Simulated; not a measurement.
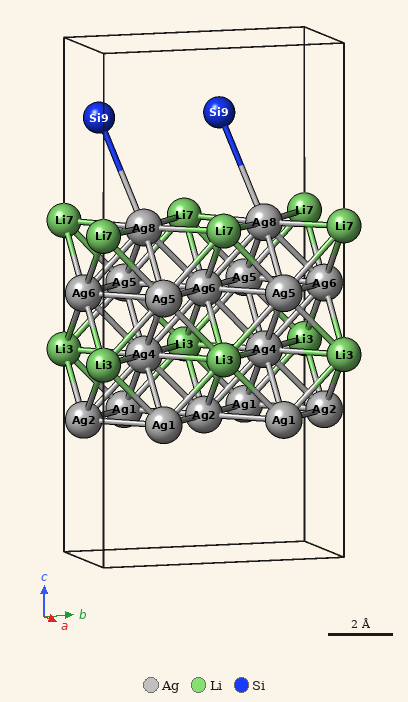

The input geometry (ball-and-stick view of the 1 × 2 repeat of the cell, with the vacuum cut short, seen slightly off an axis; atoms are numbered from 1 in the order of the input).

**Li$_{2}$Ag$_{6}$Si: single-point calculation**

System: Li$_{2}$Ag$_{6}$Si (slab, 9 atoms in the cell).
Method: DFT PBE+D3(BJ), scalar-relativistic, plane waves, PAW, no spin polarisation.

The structure derives from a Materials Project entry. Figures and captions count atoms from 1; the log counts them from 0 in places.

The input:
```yaml
crystal:
  lattice:
    - [4.0006167201, 0.0, 0.0]
    - [0.0, 4.0006167201, 0.0]
    - [0.0, 0.0, 23.4075920411]
  atoms:
    - { symbol: Ag, position: [0.0, 0.5, 0.170884728] }
    - { symbol: Ag, position: [0.5, 0.0, 0.170884728] }
    - { symbol: Li, position: [0.0, 0.0, 0.2563402656] }
    - { symbol: Ag, position: [0.5, 0.5, 0.2563402656] }
    - { symbol: Ag, position: [0.0, 0.5, 0.3435387698] }
    - { symbol: Ag, position: [0.5, 0.0, 0.3435387698] }
    - { symbol: Li, position: [0.0, 0.0, 0.4318082793] }
    - { symbol: Ag, position: [0.5, 0.5, 0.4294146364] }
    - { symbol: Si, position: [0.125, 0.25, 0.5727881799] }
basis:
  ecutwfc: 420
kpoints:
  mp_grid: { grid: [7, 7, 1] }
hamiltonian:
  xc: pbe
  dispersion: d3bj
scf:
  occupations: { method: gaussian, width: 0.1 }
output:
  forces: true
  eigenvalues: true
efield:
  axis: 3
  dipole_correction: true
  ramp_width: 0.04
```

Launch command:
```bash
dft run input.yaml --threads 1 --pin off --max-ram 3072MiB --backend cpu --events-out ev --progress --plain --runs-dir out
```

Log:
```
Engine: dft, x86_64-unknown-linux-gnu
Pseudopotentials: kind: paw
Pseudopotential: Ag, paw, valence charge 19, recommended cutoff 420 eV (normal), Ag.paw
Pseudopotential: Li, paw, valence charge 3, recommended cutoff 420 eV (normal), Li.paw
Pseudopotential: Si, paw, valence charge 4, recommended cutoff 420 eV (normal), Si.paw
Functional definition: PBE
  parameter kappa = 0.804
  parameter beta = 0.06672455060314922
  exchange = pbe_x(kappa = kappa, mu = beta*pi^2/3)
  correlation = pbe_c(beta = beta)
Crystal: 9 atoms, lattice volume = 374.637 Å³
Basis set: ecut = 420 eV, 7327 PW (Γ), exchange–correlation on 54×54×320 points (8 copies of the dense FFT grid, shifted against one another)
Bands: 75, of which v1, the nominal top of the filled ones, is band 62 counted from 1 (61 counted from 0)
Symmetry: 1 space group operations
Space group: P1 (ITA 1), of the structure as read, at distance tolerance 7.2e-5 Å
k-points: 25 of 49 (time reversal used)
Non-local potential: Ag, projectors of the file, l = 0: 3, l = 1: 2, l = 2: 2, l = 3: 1
Non-local potential: Li, projectors of the file, l = 0: 3, l = 1: 2, l = 2: 1
Non-local potential: Si, projectors of the file, l = 0: 2, l = 1: 2, l = 2: 2
PAW form: soft (Blöchl's): semilocal exchange-correlation on the pseudo side does not see the compensation charge
PAW one-centre angular grid: Ag, 590 points (default); XC on 64 Gauss nodes
PAW one-centre angular grid: Li, 110 points (default); XC on 64 Gauss nodes
PAW one-centre angular grid: Si, 110 points (default); XC on 64 Gauss nodes
Initial density: superposition of atomic densities (neutral atoms: chi_scale 0, normalization atom), corrected by the library's trained network
Initial wavefunctions: pseudopotential atomic-orbital guess
Functional: x = pbe(κ = 0.804, μ = 0.2195149727645171), c = pbe(β = 0.06672455060314922)
SCF iter   1: F=—  HF=-46588.155436 eV  |F-HF|=—  |Δ(HF+E_count)|=         —  Δρ=4.03e-3  dr2=2.60e0  ethr=1.77e-3  p=-0.079 e·Å  D=-3.84e-2 V/Å  ΔV_dip=0.90 eV  dr2_dipole=2.02e0  V_vac-E_F(+/−)=4.78/3.88 eV  ⟨swp⟩=8.8  Hψ=8243  notcnv=0  defer=30
efield: sawtooth ramp at fractional position 0.8518 (placed from the atoms, in the widest stretch of the axis that holds none; the zero of the levels goes with the place), width 0.0400; the density the first Hamiltonian is built on has a dipole p = -0.079 e·Å; the dipole correction subtracts the counter field D = -3.84e-2 V/Å, which shifts the + side's vacuum level by +0.90 eV against the − side's; the planar-averaged density in the ramp window peaks in size at 2.9e-5 e/Å³
preconditioner: auto → LDOS  [metal: Δε(μ)=0.020 eV  Ē_g=7.667 eV  σ=0.100 eV  W_gap=0.11  n_scr=80 (ndim 8)  ℏωp=16.3 eV  f_vac=0.476  D(μ)=5.02/eV (n_scr^D=10)  β→1.0]
SCF iter   2: F=—  HF=-46588.087281 eV  |F-HF|=—  |Δ(HF+E_count)|=   6.82e-2  Δρ=1.71e-3  dr2=1.23e-1  ethr=1.77e-3  p=-0.041 e·Å  D=-1.98e-2 V/Å  ΔV_dip=0.46 eV  dr2_dipole=1.04e-1  V_vac-E_F(+/−)=4.62/4.16 eV  ⟨swp⟩=1.0  Hψ=2175  notcnv=0  defer=93
SCF iter   3: F=—  HF=-46588.087305 eV  |F-HF|=—  |Δ(HF+E_count)|=   2.35e-5  Δρ=2.40e-3  dr2=1.93e-2  ethr=9.89e-5  p=-0.025 e·Å  D=-1.21e-2 V/Å  ΔV_dip=0.28 eV  dr2_dipole=3.93e-4  V_vac-E_F(+/−)=4.55/4.26 eV  ⟨swp⟩=2.0  Hψ=2501  notcnv=0  defer=114
SCF iter   4: F=—  HF=-46588.082667 eV  |F-HF|=—  |Δ(HF+E_count)|=   4.64e-3  Δρ=5.12e-4  dr2=2.97e-3  ethr=1.55e-5  p=-0.026 e·Å  D=-1.26e-2 V/Å  ΔV_dip=0.30 eV  dr2_dipole=5.45e-4  V_vac-E_F(+/−)=4.54/4.25 eV  ⟨swp⟩=2.0  Hψ=2744  notcnv=0  defer=114
SCF iter   5: F=—  HF=-46588.082449 eV  |F-HF|=—  |Δ(HF+E_count)|=   2.19e-4  Δρ=9.21e-5  dr2=9.65e-5  ethr=2.39e-6  p=-0.025 e·Å  D=-1.23e-2 V/Å  ΔV_dip=0.29 eV  dr2_dipole=5.23e-5  V_vac-E_F(+/−)=4.54/4.26 eV  ⟨swp⟩=2.2  Hψ=2381  notcnv=0  defer=114
SCF iter   6: F=—  HF=-46588.082719 eV  |F-HF|=—  |Δ(HF+E_count)|=   2.71e-4  Δρ=7.08e-5  dr2=3.33e-5  ethr=7.78e-8  p=-0.025 e·Å  D=-1.20e-2 V/Å  ΔV_dip=0.28 eV  dr2_dipole=1.34e-5  V_vac-E_F(+/−)=4.54/4.26 eV  ⟨swp⟩=2.0  Hψ=2670  notcnv=0  defer=113
SCF iter   7: F=—  HF=-46588.082717 eV  |F-HF|=—  |Δ(HF+E_count)|=   2.70e-6  Δρ=2.09e-5  dr2=3.26e-6  ethr=2.69e-8  p=-0.024 e·Å  D=-1.18e-2 V/Å  ΔV_dip=0.28 eV  dr2_dipole=1.89e-7  V_vac-E_F(+/−)=4.54/4.26 eV  ⟨swp⟩=2.0  Hψ=2683  notcnv=0  defer=113
SCF iter   8: F=—  HF=-46588.082717 eV  |F-HF|=—  |Δ(HF+E_count)|=   5.43e-7  Δρ=9.72e-6  dr2=1.31e-6  ethr=2.63e-9  p=-0.024 e·Å  D=-1.17e-2 V/Å  ΔV_dip=0.27 eV  dr2_dipole=2.71e-7  V_vac-E_F(+/−)=4.53/4.26 eV  ⟨swp⟩=2.0  Hψ=2629  notcnv=0  defer=113
SCF iter   9: F=—  HF=-46588.082717 eV  |F-HF|=—  |Δ(HF+E_count)|=   1.83e-8  Δρ=3.79e-6  dr2=1.64e-7  ethr=1.06e-9  p=-0.024 e·Å  D=-1.16e-2 V/Å  ΔV_dip=0.27 eV  dr2_dipole=2.60e-9  V_vac-E_F(+/−)=4.53/4.26 eV  ⟨swp⟩=2.1  Hψ=2410  notcnv=0  defer=113
SCF iter  10: F=-46588.082717 eV  HF=-46588.082717 eV  |F-HF|=5.19e-9  |Δ(HF+E_count)|=   4.37e-9  Δρ=1.30e-6  dr2=1.74e-8  ethr=8.06e-11  p=-0.024 e·Å  D=-1.16e-2 V/Å  ΔV_dip=0.27 eV  dr2_dipole=2.56e-10  V_vac-E_F(+/−)=4.53/4.26 eV  ⟨swp⟩=15.3  Hψ=8122  notcnv=0
SCF 1 converged in 10 iterations: F = -46588.082717 eV  dr2 = 1.74e-8
  greatest PAW one-centre occupation: 1.000 electrons in one spin orbital (limit 2), on the Ag atom at site 4 (counted from 0), in its partial waves of l = 0
```

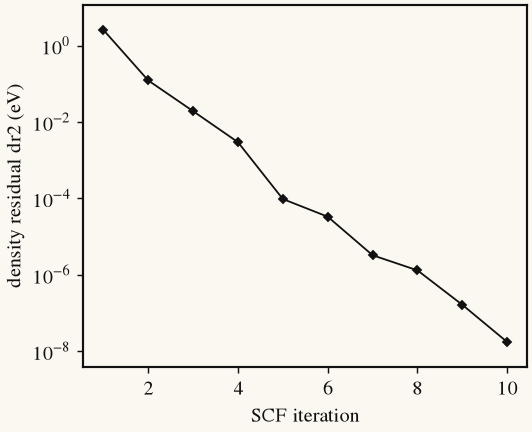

Convergence of the self-consistent field: density residual dr2 against the SCF iteration. The residual falls at every step.

```
SCF converged after 10 iterations
Free energy (F): -46588.082717 eV
Harris-Foulkes:  -46588.082717 eV  (|F-HF|=5.19e-9)
Internal energy: -46588.054412 eV  (E = F + TS)
E sigma→0 (E₀):  -46588.068565 eV
Entropy (-TS):   -0.028305 eV (-3.145 meV/atom)
Fermi energy:    2.665800 eV
Dipole field:    D = -0.011619 V/Å  (p = -0.024055 e·Å, saw-weighted, corrected)
Work function:   Φ+ = 4.5323 eV   Φ− = 4.2604 eV
Levels:          The Fermi level and band energies are counted from a zero that moves with the ramp; work functions are not
--- Per-component energies (eV) ---
  E_band       = -3239.827099
  E_kinetic    = 3240.400227
  E_local      = -152896.737093  (includes V_loc(G=0)·N_el)
  E_nonlocal   = 438.077433
  E_hartree    = 74976.852316
  E_xc         = -1179.879760
  E_vxc        = -1475.254591  (∫ρ·V_xc dr)
  E_paw        = -23966.017834  (= ΣΔE_a)
  E_vpaw       = -2497.511922  (= ΣTr[D̂ρ^β])
  E_aug_tail   = 0.001867  (compensation charges beyond the density's cutoff)
  E_efield     = 0.000140  (sawtooth field / dipole correction)
  E_vefield    = -2.494926  (∫n·V_field dr)
  E_ewald      = 52802.416478
  E_disp       = -3.168186  (pairwise vdW)
  E_smearing   = -0.028305  (= −TS)
  E_closure    = -0.000000  (closes the sum)
  Σ components = -46588.082717   (vs F -46588.082717, Δ=0.00e0)
--- Forces (eV/Å), atoms counted from 1 ---
  atom   1  Ag    -0.00479035     0.00316105     0.02516340
  atom   2  Ag     0.00305616    -0.00520159     0.01339138
  atom   3  Li    -0.00201853     0.00016049    -0.00032592
  atom   4  Ag    -0.02141504    -0.02715985     0.02623732
  atom   5  Ag     0.00249522     0.01005756    -0.01449487
  atom   6  Ag     0.00595772     0.00152350    -0.03891477
  atom   7  Li     0.00663995     0.00552976     0.32001147
  atom   8  Ag    -0.07876112    -0.10137825     0.59166627
  atom   9  Si     0.08883565     0.11330382    -0.92273697
  max |Σ_I F_I| component: 3.49e-6 eV/Å
--- Band table (eV; the first three rows and the last of 25) ---
  k-point 0: bands = ["-89.3559", "-89.3395", "-89.3147", "-89.0490", "-89.0173", "-89.0017", "-52.8700", "-52.8700", "-52.8566", "-52.8199", "-52.7998", "-52.7971", "-52.7720", "-52.7614", "-52.7610", "-52.5491", "-52.5472", "-52.5451", "-52.5444", "-52.4948", "-52.4906", "-52.4758", "-52.4464", "-52.4457", "-43.5820", "-43.1877", "-4.2955", "-4.1151", "-3.3451", "-3.2227", "-3.1707", "-2.9895", "-2.9888", "-2.9433", "-2.8373", "-2.7197", "-2.6393", "-2.3286", "-2.3281", "-2.0832", "-1.9819", "-1.4826", "-1.4164", "-1.4145", "-1.2968", "-1.2773", "-1.2772", "-1.0803", "-0.8390", "-0.7957", "-0.7944", "-0.7402", "-0.6295", "-0.3987", "-0.2663", "-0.2455", "-0.2438", "0.0628", "0.2910", "0.3451", "1.9098", "3.3081", "4.5158", "4.5413", "4.9298", "5.2385", "5.2533", "6.8151", "6.9810", "7.0074", "7.1150", "8.4049", "8.5625", "8.9744", "9.3063"]
  k-point 1: bands = ["-89.3551", "-89.3402", "-89.3147", "-89.0490", "-89.0165", "-89.0025", "-52.8658", "-52.8653", "-52.8556", "-52.8235", "-52.7980", "-52.7977", "-52.7761", "-52.7654", "-52.7616", "-52.5491", "-52.5472", "-52.5403", "-52.5397", "-52.4946", "-52.4898", "-52.4764", "-52.4513", "-52.4506", "-43.5820", "-43.1876", "-4.1927", "-3.9475", "-3.2200", "-3.1022", "-3.0853", "-2.9667", "-2.8957", "-2.8438", "-2.7307", "-2.6336", "-2.5949", "-2.3124", "-2.3055", "-2.0374", "-1.9602", "-1.6613", "-1.4821", "-1.4342", "-1.3324", "-1.2765", "-1.2010", "-1.1024", "-0.8882", "-0.8262", "-0.8123", "-0.7850", "-0.6757", "-0.5379", "-0.4235", "-0.3403", "-0.2686", "-0.1539", "0.1198", "0.6084", "2.1171", "3.4876", "3.7665", "4.1441", "4.5932", "5.2145", "5.6582", "5.6901", "7.0052", "7.2473", "7.3609", "7.7118", "8.6058", "8.9090", "9.5632"]
  k-point 2: bands = ["-89.3529", "-89.3423", "-89.3148", "-89.0491", "-89.0144", "-89.0046", "-52.8550", "-52.8525", "-52.8515", "-52.8305", "-52.8015", "-52.7984", "-52.7847", "-52.7748", "-52.7630", "-52.5492", "-52.5472", "-52.5271", "-52.5265", "-52.4942", "-52.4876", "-52.4784", "-52.4649", "-52.4642", "-43.5818", "-43.1875", "-3.9496", "-3.5074", "-2.9344", "-2.9009", "-2.8799", "-2.8288", "-2.6371", "-2.5541", "-2.4828", "-2.4648", "-2.3261", "-2.2519", "-2.1664", "-2.0132", "-1.9673", "-1.8437", "-1.6269", "-1.6098", "-1.3201", "-1.2259", "-1.2013", "-1.1683", "-1.1043", "-0.9529", "-0.9453", "-0.8973", "-0.8331", "-0.7093", "-0.5992", "-0.5714", "-0.5393", "-0.3682", "-0.1580", "1.2427", "2.1243", "2.5220", "2.6465", "3.6314", "4.2669", "4.7559", "5.6995", "5.9773", "6.7165", "7.4263", "7.7163", "8.0376", "8.2642", "8.9854", "9.4038"]
  k-point 24: bands = ["-89.3497", "-89.3454", "-89.3148", "-89.0491", "-89.0112", "-89.0079", "-52.8598", "-52.8484", "-52.8409", "-52.8372", "-52.8091", "-52.7934", "-52.7842", "-52.7772", "-52.7648", "-52.5490", "-52.5474", "-52.5319", "-52.5084", "-52.4938", "-52.4851", "-52.4820", "-52.4806", "-52.4608", "-43.5817", "-43.1873", "-3.6345", "-3.0666", "-2.9206", "-2.7079", "-2.6491", "-2.6200", "-2.4578", "-2.4312", "-2.3251", "-2.2234", "-2.1016", "-2.0623", "-1.9620", "-1.9027", "-1.8179", "-1.7692", "-1.6752", "-1.6508", "-1.5124", "-1.4699", "-1.3153", "-1.2060", "-1.1471", "-1.1202", "-1.0589", "-1.0387", "-0.9694", "-0.8397", "-0.7767", "-0.6369", "-0.5698", "-0.2467", "0.3099", "0.8104", "1.6654", "1.9764", "2.4509", "3.2086", "4.1400", "4.2536", "5.2462", "6.1066", "6.7868", "7.2187", "7.8340", "8.2404", "8.3200", "8.8128", "9.0110"]
```

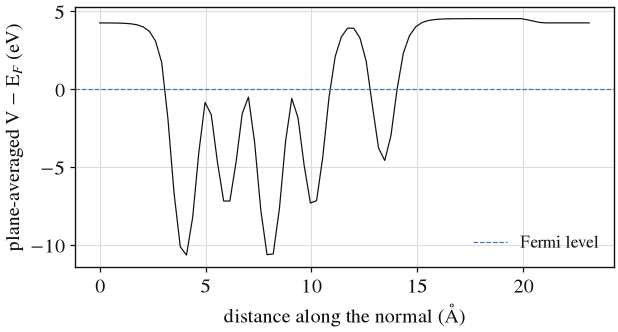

Plane average of the electrostatic potential energy of an electron across the cell, from the Fermi level. The vacuum level lies 4.53 eV above the Fermi level on the upper side and 4.26 eV on the lower.

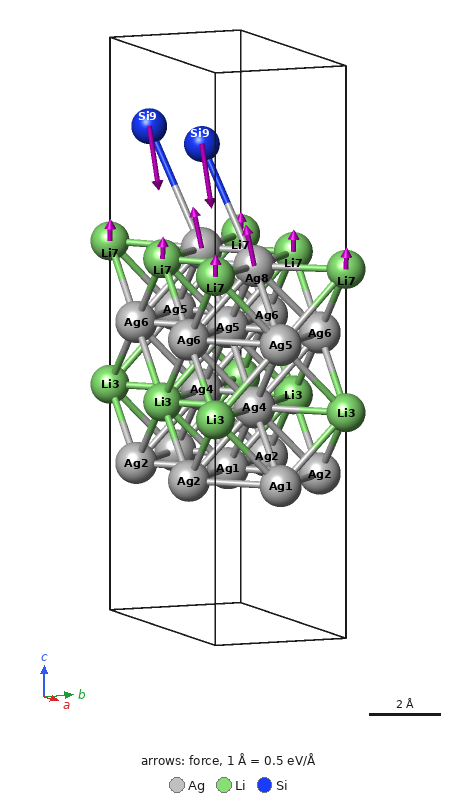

Forces on the atoms as pink arrows (ball-and-stick view of the 2 × 1 repeat of the cell, with the vacuum cut short, seen slightly off an axis; atoms are numbered from 1 in the order of the input); the smallest are left out. The largest act on Si9 (0.93 eV/Å); Ag8 (0.61 eV/Å); Li7 (0.32 eV/Å). The geometry is not a stationary point of this energy.

Results in brief:

```csv
quantity,value
outcome,converged
electrons treated,124
free energy,−46588.0827 eV
"work function, top face",4.53 eV
"work function, bottom face",4.26 eV
Fermi energy,2.666 eV
gap on the k-point mesh,none (metallic)
work function (upper face),4.53 eV
largest force (length of the vector),0.934 eV/Å
hardware,"1 thread of Intel Xeon @ 2.50GHz (Skylake/Cascade Lake), 12 GiB of memory available, shared host"
wall time,74 s
peak memory,0.85 GiB
```
